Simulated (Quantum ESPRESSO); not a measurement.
# GaAs (F-43m): a volume series of phonon spectra, part 4 of 6

Wanted: mode Grüneisen parameters of GaAs and a free-energy fit over volumes.

What experiment has found for this phase:
- volume expansion coefficient 16.2 1e-6/K, heat capacity C_P per formula unit 46.8 J/mol/K and bulk modulus 74.8 GPa near room temperature (given in “High-Throughput Prediction of Finite-Temperature Properties using the Quasi-Harmonic Approximation”, 2016, arXiv:1603.06924)

Quantum ESPRESSO 7.5; DFT LDA, scalar-relativistic, plane waves, GBRV ultrasoft pseudopotentials.

So far. Step 3 (Finding the static equilibrium): After the last step pw.x solved the final cell once more on a basis chosen for it, which moves the energy without moving the atoms. Step 4 (Ground state at this cell): On a basis chosen for the relaxed cell the pressure is -0.039 GPa, small enough for phonons.

### 5. Forces on a displaced cell, k-mesh 4×4×4

System of this step: GaAs. Symmetry: Cm, No. 8, monoclinic system. Conventional cell: a = 13.747 Å, b = 7.937 Å, c = 7.937 Å, α = 90.00°, β = 125.26°, γ = 90.00°. Ga has 4 As at 2.43 to 2.45 Å nearest. Ga has 4 As at 2.41 to 2.43 Å nearest. Nearest to Ga lie 4 As at 2.43 Å. Nearest to Ga lie 4 As at 2.43 Å. Farther neighbours are not listed.

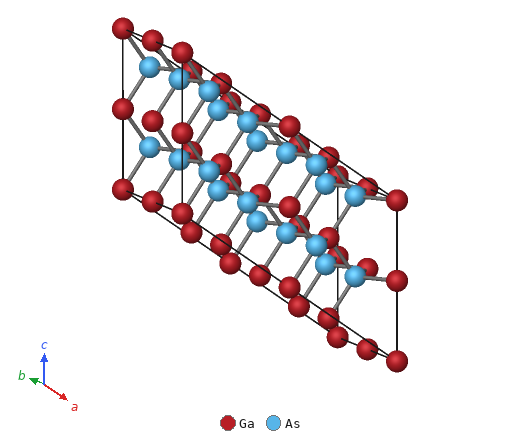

The cell of this step (gallium red, arsenic blue). Bonds to atoms that aren't drawn are left out. Some periodic images of atoms are drawn too.

The input, disp-00002.in:

```
&CONTROL
  calculation = 'scf'
  prefix      = 'x'
  outdir      = './tmp'
  pseudo_dir  = './pseudo'
  tprnfor     = .true.
  disk_io     = 'none'
/
&SYSTEM
  ibrav       = 0
  nat         = 16
  ntyp        = 2
  ecutwfc     = 34.0
  ecutrho     = 204.0
  occupations = 'smearing'
  smearing    = 'gaussian'
  degauss     = 0.002
/
&ELECTRONS
  conv_thr         = 1.0d-11
  mixing_beta      = 0.7
  electron_maxstep = 100
/
ATOMIC_SPECIES
 Ga     69.7230  Ga.upf
 As     74.9216  As.upf
CELL_PARAMETERS angstrom
     0.000000000    5.612159756    5.612159756
     5.612159756    0.000000000    5.612159756
     5.612159756    5.612159756    0.000000000
ATOMIC_POSITIONS crystal
 Ga     0.000000000   0.000000000   0.000000000
 Ga     0.500000000   0.000000000   0.000000000
 Ga     0.000000000   0.500000000   0.000000000
 Ga     0.500000000   0.500000000   0.000000000
 Ga     0.000000000   0.000000000   0.500000000
 Ga     0.500000000   0.000000000   0.500000000
 Ga     0.000000000   0.500000000   0.500000000
 Ga     0.500000000   0.500000000   0.500000000
 As     0.127519910   0.125000000   0.125000000
 As     0.625000000   0.125000000   0.125000000
 As     0.125000000   0.625000000   0.125000000
 As     0.625000000   0.625000000   0.125000000
 As     0.125000000   0.125000000   0.625000000
 As     0.625000000   0.125000000   0.625000000
 As     0.125000000   0.625000000   0.625000000
 As     0.625000000   0.625000000   0.625000000
K_POINTS automatic
 4 4 4 0 0 0
```

Launch:

```sh
OMP_NUM_THREADS=1 mpirun -n 2 pw.x -nk 2 -in disp-00002.in > disp-00002.out
```

What it wrote:

```text
[banner, memory and clock lines left out]
Program PWSCF v.7.5

     Message from routine setup:
     using ibrav=0 with symmetry is DISCOURAGED, use correct ibrav instead

     G-vector sticks info

     bravais-lattice index     =            0
     lattice parameter (alat)  =      14.9984  a.u.
     unit-cell volume          =    2385.7046 (a.u.)^3
     number of atoms/cell      =           16
     number of atomic types    =            2
     number of electrons       =       192.00
     number of Kohn-Sham states=          115
     kinetic-energy cutoff     =      34.0000  Ry
     charge density cutoff     =     204.0000  Ry
     scf convergence threshold =      1.0E-11
     mixing beta               =       0.7000
     number of iterations used =            8  plain     mixing
     Exchange-correlation= SLA  PZ   NOGX NOGC
                           (   1   1   0   0   0   0   0)

     celldm(1)=  14.998364  celldm(2)=   0.000000  celldm(3)=   0.000000
     celldm(4)=   0.000000  celldm(5)=   0.000000  celldm(6)=   0.000000

     crystal axes: (cart. coord. in units of alat)
               a(1) = (   0.000000   0.707107   0.707107 )
               a(2) = (   0.707107   0.000000   0.707107 )
               a(3) = (   0.707107   0.707107   0.000000 )

     reciprocal axes: (cart. coord. in units 2 pi/alat)
               b(1) = ( -0.707107  0.707107  0.707107 )
               b(2) = (  0.707107 -0.707107  0.707107 )
               b(3) = (  0.707107  0.707107 -0.707107 )

     PseudoPot. # 1 for Ga read from file:
     ./pseudo/Ga.upf
     Pseudo is Ultrasoft + core correction, Zval = 19.0
     Using radial grid of  871 points,  6 beta functions with:
                l(1) =   0
                l(2) =   0
                l(3) =   1
                l(4) =   1
                l(5) =   2
                l(6) =   2
     Q(r) pseudized with  8 coefficients,  rinner =    1.250   1.250   1.250
                                                       1.250   1.250

     PseudoPot. # 2 for As read from file:
     ./pseudo/As.upf
     Pseudo is Ultrasoft + core correction, Zval =  5.0
     Using radial grid of  875 points,  6 beta functions with:
                l(1) =   0
                l(2) =   0
                l(3) =   1
                l(4) =   1
                l(5) =   2
                l(6) =   2
     Q(r) pseudized with  8 coefficients,  rinner =    1.300   1.300   1.300
                                                       1.300   1.300

     atomic species   valence    mass     pseudopotential
     Ga               19.00    69.72300     Ga( 1.00)
     As                5.00    74.92160     As( 1.00)

      2 Sym. Ops. (no inversion) found

   Cartesian axes

     site n.     atom                  positions (alat units)
         1        Ga     tau(   1) = (   0.0000000   0.0000000   0.0000000  )
         2        Ga     tau(   2) = (   0.0000000   0.3535534   0.3535534  )
         3        Ga     tau(   3) = (   0.3535534   0.0000000   0.3535534  )
         4        Ga     tau(   4) = (   0.3535534   0.3535534   0.7071068  )
         5        Ga     tau(   5) = (   0.3535534   0.3535534   0.0000000  )
         6        Ga     tau(   6) = (   0.3535534   0.7071068   0.3535534  )
         7        Ga     tau(   7) = (   0.7071068   0.3535534   0.3535534  )
         8        Ga     tau(   8) = (   0.7071068   0.7071068   0.7071068  )
         9        As     tau(   9) = (   0.1767767   0.1785585   0.1785585  )
        10        As     tau(  10) = (   0.1767767   0.5303301   0.5303301  )
        11        As     tau(  11) = (   0.5303301   0.1767767   0.5303301  )
        12        As     tau(  12) = (   0.5303301   0.5303301   0.8838835  )
        13        As     tau(  13) = (   0.5303301   0.5303301   0.1767767  )
        14        As     tau(  14) = (   0.5303301   0.8838835   0.5303301  )
        15        As     tau(  15) = (   0.8838835   0.5303301   0.5303301  )
        16        As     tau(  16) = (   0.8838835   0.8838835   0.8838835  )

     number of k points=    24  Gaussian smearing, width (Ry)=  0.0020
                       cart. coord. in units 2pi/alat
        k(    1) = (   0.0000000   0.0000000   0.0000000), wk =   0.0312500
        k(    2) = (   0.1767767   0.1767767  -0.1767767), wk =   0.1250000
        k(    3) = (  -0.3535534  -0.3535534   0.3535534), wk =   0.0625000
        k(    4) = (   0.3535534   0.0000000   0.0000000), wk =   0.0625000
        k(    5) = (  -0.1767767  -0.5303301   0.5303301), wk =   0.1250000
        k(    6) = (   0.0000000  -0.3535534   0.3535534), wk =   0.0625000
        k(    7) = (  -0.7071068   0.0000000   0.0000000), wk =   0.0312500
        k(    8) = (  -0.7071068   0.3535534   0.0000000), wk =   0.1250000
        k(    9) = (  -0.1767767   0.1767767   0.1767767), wk =   0.0625000
        k(   10) = (   0.1767767   0.1767767   0.1767767), wk =   0.0625000
        k(   11) = (   0.3535534  -0.3535534  -0.3535534), wk =   0.0312500
        k(   12) = (  -0.3535534  -0.3535534  -0.3535534), wk =   0.0312500
        k(   13) = (   0.0000000   0.3535534  -0.0000000), wk =   0.1250000
        k(   14) = (   0.1767767  -0.5303301  -0.5303301), wk =   0.0625000
        k(   15) = (  -0.5303301  -0.1767767  -0.5303301), wk =   0.1250000
        k(   16) = (   0.5303301   0.1767767  -0.5303301), wk =   0.1250000
        k(   17) = (  -0.5303301   0.1767767   0.5303301), wk =   0.1250000
        k(   18) = (   0.5303301  -0.1767767   0.5303301), wk =   0.1250000
        k(   19) = (  -0.1767767  -0.5303301  -0.5303301), wk =   0.0625000
        k(   20) = (   0.0000000  -0.3535534  -0.3535534), wk =   0.0625000
        k(   21) = (  -0.3535534  -0.0000000  -0.3535534), wk =   0.1250000
        k(   22) = (   0.3535534  -0.0000000  -0.3535534), wk =   0.1250000
        k(   23) = (  -0.0000000  -0.7071068   0.0000000), wk =   0.0625000
        k(   24) = (   0.3535534  -0.7071068   0.0000000), wk =   0.0625000

     Dense  grid:   117373 G-vectors     FFT dimensions: (  72,  72,  72)

     Smooth grid:    64023 G-vectors     FFT dimensions: (  60,  60,  60)

     Initial potential from superposition of free atoms

     starting charge     183.9983, renormalised to     192.0000
     Starting wfcs are  128 randomized atomic wfcs

     per-process dynamical memory:   284.2 Mb

     Self-consistent Calculation

     iteration #  1     ecut=    34.00 Ry     beta= 0.70
     Davidson diagonalization with overlap
     ethr =  1.00E-02,  avg # of iterations =  4.0

     total energy              =   -3603.92147955 Ry
[...]
total energy              =   -3638.58523564 Ry
     estimated scf accuracy    <       0.00000010 Ry

     iteration # 13     ecut=    34.00 Ry     beta= 0.70
     Davidson diagonalization with overlap
     ethr =  5.03E-11,  avg # of iterations =  2.0

     total energy              =   -3638.58523567 Ry
     estimated scf accuracy    <          3.5E-09 Ry

     iteration # 14     ecut=    34.00 Ry     beta= 0.70
     Davidson diagonalization with overlap
     ethr =  1.83E-12,  avg # of iterations =  4.4

     total energy              =   -3638.58523567 Ry
     estimated scf accuracy    <          1.5E-09 Ry

     iteration # 15     ecut=    34.00 Ry     beta= 0.70
     Davidson diagonalization with overlap
     ethr =  7.92E-13,  avg # of iterations =  2.1

     total energy              =   -3638.58523567 Ry
     estimated scf accuracy    <          1.9E-11 Ry

     iteration # 16     ecut=    34.00 Ry     beta= 0.70
     Davidson diagonalization with overlap
     ethr =  1.00E-13,  avg # of iterations =  3.1

     total energy              =   -3638.58523567 Ry
     estimated scf accuracy    <          1.9E-11 Ry

     iteration # 17     ecut=    34.00 Ry     beta= 0.70
     Davidson diagonalization with overlap
     ethr =  1.00E-13,  avg # of iterations =  1.0

     End of self-consistent calculation

          k = 0.0000 0.0000 0.0000 (  7943 PWs)   bands (ev):

   -86.7188 -86.7186 -86.7183 -86.7123 -86.7123 -86.7122 -86.7110 -86.7109
   -86.7106 -86.7106 -86.7106 -86.7105 -86.7105 -86.7105 -86.7104 -86.7104
   -86.7102 -86.7101 -86.7088 -86.7087 -86.7087 -86.7029 -86.7027 -86.7025
    -7.7345  -7.7343  -7.7342  -7.7022  -7.7013  -7.7007  -7.6997  -7.6130
    -7.6128  -7.6120  -7.5938  -7.5928  -7.5927  -7.5916  -7.5906  -7.5896
    -7.5892  -7.5885  -7.5605  -7.5599  -7.5585  -7.5578  -7.5566  -7.5565
    -7.5556  -7.5556  -7.5539  -7.5286  -7.5286  -7.5237  -7.5236  -7.5222
    -7.5221  -7.5216  -7.5215  -7.5190  -7.5190  -7.5124  -7.5098  -7.5092
    -5.6923  -3.8595  -3.8552  -3.8551  -3.8511  -3.0862  -3.0861  -3.0861
     0.2556   0.2641   0.2716   0.4270   0.4343   0.4343   0.4425   4.4870
     4.4925   4.4931   4.4931   4.4936   4.4992   6.0643   6.0755   6.0799
     6.0801   6.0812   6.0814   6.0860   6.0970   7.2528   7.2605   7.2685
     7.7137   8.1563   8.1624   8.1626   8.1689   8.5589   8.5590   8.5590
     8.7790   8.7914   8.8035  10.9418  10.9470  10.9525  11.8424  11.8459
    11.8556  11.8580  11.8642

          k = 0.1768 0.1768-0.1768 (  7982 PWs)   bands (ev):

   -86.7188 -86.7186 -86.7183 -86.7123 -86.7123 -86.7122 -86.7109 -86.7109
   -86.7106 -86.7106 -86.7106 -86.7105 -86.7105 -86.7105 -86.7105 -86.7104
[...]
11.5371  11.9036  11.9224

          k =-0.3536-0.3536 0.3536 (  8026 PWs)   bands (ev):

[...]
11.9427  11.9604  13.1877

          k = 0.3536 0.0000 0.0000 (  7964 PWs)   bands (ev):

[...]
11.9400  11.9412  12.2845

          k =-0.1768-0.5303 0.5303 (  7993 PWs)   bands (ev):

[...]
12.6864  12.6957  12.7345

          k = 0.0000-0.3536 0.3536 (  7968 PWs)   bands (ev):

[...]
11.8540  12.6423  12.8281

          k =-0.7071 0.0000 0.0000 (  7992 PWs)   bands (ev):

[...]
12.8450  12.9088  12.9208

          k =-0.7071 0.3536 0.0000 (  8004 PWs)   bands (ev):

[...]
12.5393  12.5484  12.5508

          k =-0.1768 0.1768 0.1768 (  7982 PWs)   bands (ev):

[...]
11.5459  11.9099  11.9209

          k = 0.1768 0.1768 0.1768 (  7982 PWs)   bands (ev):

[...]
11.5311  11.9050  11.9158

          k = 0.3536-0.3536-0.3536 (  8026 PWs)   bands (ev):

[...]
11.9415  11.9697  13.1738

          k =-0.3536-0.3536-0.3536 (  8026 PWs)   bands (ev):

[...]
11.9523  11.9536  13.1770

          k = 0.0000 0.3536-0.0000 (  7964 PWs)   bands (ev):

[...]
11.9381  11.9430  12.2799

          k = 0.1768-0.5303-0.5303 (  7993 PWs)   bands (ev):

[...]
12.6868  12.6996  12.7320

          k =-0.5303-0.1768-0.5303 (  7993 PWs)   bands (ev):

[...]
12.6842  12.6950  12.7373

          k = 0.5303 0.1768-0.5303 (  7993 PWs)   bands (ev):

[...]
12.6870  12.6902  12.7352

          k =-0.5303 0.1768 0.5303 (  7993 PWs)   bands (ev):

[...]
12.6866  12.6939  12.7319

          k = 0.5303-0.1768 0.5303 (  7993 PWs)   bands (ev):

[...]
12.6846  12.6989  12.7317

          k =-0.1768-0.5303-0.5303 (  7993 PWs)   bands (ev):

[...]
12.6866  12.6915  12.7433

          k = 0.0000-0.3536-0.3536 (  7968 PWs)   bands (ev):

[...]
11.8543  12.6426  12.8264

          k =-0.3536-0.0000-0.3536 (  7968 PWs)   bands (ev):

[...]
11.8571  12.6406  12.8286

          k = 0.3536-0.0000-0.3536 (  7968 PWs)   bands (ev):

[...]
11.8513  12.6447  12.8198

          k =-0.0000-0.7071 0.0000 (  7992 PWs)   bands (ev):

[...]
12.8499  12.8527  12.9114

          k = 0.3536-0.7071 0.0000 (  8004 PWs)   bands (ev):

[...]
-7.5403  -7.5400  -7.5360  -7.5358  -7.5343  -7.5339  -7.5322  -7.5320
    -7.5258  -7.5241  -7.5232  -7.5221  -7.5210  -7.5199  -7.5163  -7.5158
    -4.5410  -4.5309  -4.5297  -4.5199  -3.3450  -3.3430  -3.3409  -3.3388
     0.7234   0.7347   0.7366   0.7477   2.4566   2.4651   2.4668   2.4753
     3.3052   3.3069   3.3096   3.3117   4.7617   4.7640   4.7650   4.7669
     4.8522   4.8567   4.8598   4.8650   5.8999   5.9084   5.9117   5.9206
    10.2628  10.2651  10.2708  10.2729  10.5310  10.5391  10.5394  10.5476
    10.7117  10.7155  10.7192  10.7232  12.4433  12.4472  12.4518  12.4560
    12.5345  12.5488  12.5502

     the Fermi energy is     7.5741 ev

!    total energy              =   -3638.58523567 Ry
     estimated scf accuracy    <          1.6E-13 Ry
     smearing contrib. (-TS)   =      -0.00000000 Ry
     internal energy E=F+TS    =   -3638.58523567 Ry

     The total energy is F=E-TS. E is the sum of the following terms:
     one-electron contribution =   -3239.94846871 Ry
     hartree contribution      =    1682.54966526 Ry
     xc contribution           =    -631.27348425 Ry
     ewald contribution        =   -1449.91294797 Ry

     convergence has been achieved in  17 iterations

     Forces acting on atoms (cartesian axes, Ry/au):

     atom    1 type  1   force =     0.00194262    0.00232558    0.00232558
     atom    2 type  1   force =    -0.00212284    0.00246111    0.00246111
     atom    3 type  1   force =    -0.00001468    0.00036954    0.00035449
     atom    4 type  1   force =    -0.00000081   -0.00009977   -0.00010026
     atom    5 type  1   force =    -0.00001468    0.00035449    0.00036954
     atom    6 type  1   force =    -0.00000081   -0.00010026   -0.00009977
     atom    7 type  1   force =    -0.00010476    0.00000491    0.00000491
     atom    8 type  1   force =     0.00010541    0.00000486    0.00000486
     atom    9 type  2   force =     0.00020866   -0.00614343   -0.00614343
     atom   10 type  2   force =    -0.00000211    0.00057009    0.00057009
     atom   11 type  2   force =     0.00031173   -0.00012443    0.00025919
     atom   12 type  2   force =    -0.00030909    0.00025995   -0.00012407
     atom   13 type  2   force =     0.00031173    0.00025919   -0.00012443
     atom   14 type  2   force =    -0.00030909   -0.00012407    0.00025995
     atom   15 type  2   force =    -0.00000113   -0.00005085   -0.00005085
     atom   16 type  2   force =    -0.00000014    0.00003309    0.00003309

     Total force =     0.010426     Total SCF correction =     0.000001
     Message from routine punch:
     Nothing written, as per user request (disk_io='none')
```

Elapsed: 9.6 min, on 2 MPI ranks of Arm Neoverse V2, shared host; 19 min of CPU time.

Numbers from this step:

* gap on the k-mesh: 0.4452 eV

Force by atom:

| atom | x (eV/Å) | y (eV/Å) | z (eV/Å) | size |
| --- | --- | --- | --- | --- |
| Ga1 | 0.050 | 0.060 | 0.060 | 0.098 |
| Ga2 | -0.055 | 0.063 | 0.063 | 0.105 |
| Ga3 | 0.000 | 0.009 | 0.009 | 0.013 |
| Ga4 | 0.000 | -0.003 | -0.003 | 0.004 |
| Ga5 | 0.000 | 0.009 | 0.009 | 0.013 |
| Ga6 | 0.000 | -0.003 | -0.003 | 0.004 |
| Ga7 | -0.003 | 0.000 | 0.000 | 0.003 |
| Ga8 | 0.003 | 0.000 | 0.000 | 0.003 |
| As9 | 0.005 | -0.158 | -0.158 | 0.223 |
| As10 | 0.000 | 0.015 | 0.015 | 0.021 |
| As11 | 0.008 | -0.003 | 0.007 | 0.011 |
| As12 | -0.008 | 0.007 | -0.003 | 0.011 |
| As13 | 0.008 | 0.007 | -0.003 | 0.011 |
| As14 | -0.008 | -0.003 | 0.007 | 0.011 |
| As15 | 0.000 | -0.001 | -0.001 | 0.002 |
| As16 | 0.000 | 0.001 | 0.001 | 0.001 |

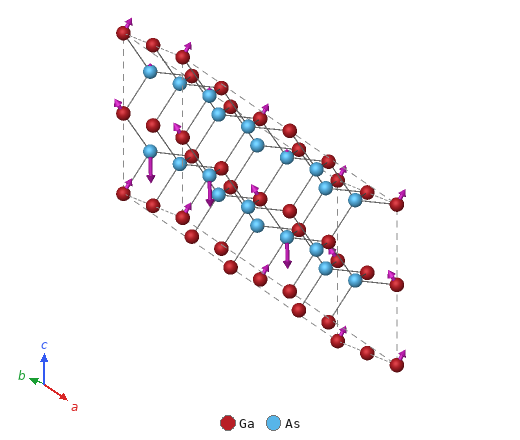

Force as arrows, the longest 0.223 eV/Å. Bonds to atoms that aren't drawn are left out. Some periodic images of atoms are drawn too.

### 6. A displaced supercell, k-mesh 4×4×4

One atom (for the harmonic constants) or a pair of atoms (for the cubic ones) is moved by a few hundredths of an ångström; the forces on all atoms give a column of force constants. The threshold is tight because the forces are small.

disp-00001.in, as its differences from disp-00002.in of step 5:

```diff
@@ -31,3 +31,3 @@
 ATOMIC_POSITIONS crystal
- Ga     0.000000000   0.000000000   0.000000000
+ Ga     0.002519910   0.000000000   0.000000000
  Ga     0.500000000   0.000000000   0.000000000
@@ -39,3 +39,3 @@
  Ga     0.500000000   0.500000000   0.500000000
- As     0.127519910   0.125000000   0.125000000
+ As     0.125000000   0.125000000   0.125000000
  As     0.625000000   0.125000000   0.125000000
```

Launch:

```sh
OMP_NUM_THREADS=1 mpirun -n 2 pw.x -nk 2 -in disp-00001.in > disp-00001.out
```

What it wrote:

```text
[banner, memory and clock lines left out]
Program PWSCF v.7.5

     Message from routine setup:
     using ibrav=0 with symmetry is DISCOURAGED, use correct ibrav instead

     G-vector sticks info

     bravais-lattice index     =            0
     lattice parameter (alat)  =      14.9984  a.u.
     unit-cell volume          =    2385.7046 (a.u.)^3
     number of atoms/cell      =           16
     number of atomic types    =            2
[...]
atom    2 type  1   force =     0.00000592    0.00065235    0.00065235
     atom    3 type  1   force =     0.00032905   -0.00054608    0.00032350
[...]
atom   15 type  2   force =    -0.00010561    0.00000416    0.00000416
     atom   16 type  2   force =     0.00010466    0.00000472    0.00000472

     Total force =     0.009867     Total SCF correction =     0.000002
     Message from routine punch:
     Nothing written, as per user request (disk_io='none')
[key lines of the parts left out:]
!    total energy              =   -3638.58525537 Ry
the Fermi energy is     7.5736 ev
convergence has been achieved in  17 iterations
```

Run time: 9.8 min. Hardware: 2 MPI ranks; 20 min of CPU time.

At this level the gap is 0.44 eV on the k-mesh of the self-consistent run, which can miss the band edges.

(Continued in part 5 of 6.)

[Logs are printed without paths, hosts, clocks, repeated set-up lines and the standing remarks that a program may print on its own settings, such as how far it seeks lower states.]

[Hosts, paths, dates, database ids (printed as entryN), source tags and the programs' standing remarks are cut or masked in the printed files.]

[A step with changed settings may run another functional than the one named; its input shows which.]

[Of the runs on displaced cells, only some may be shown.]
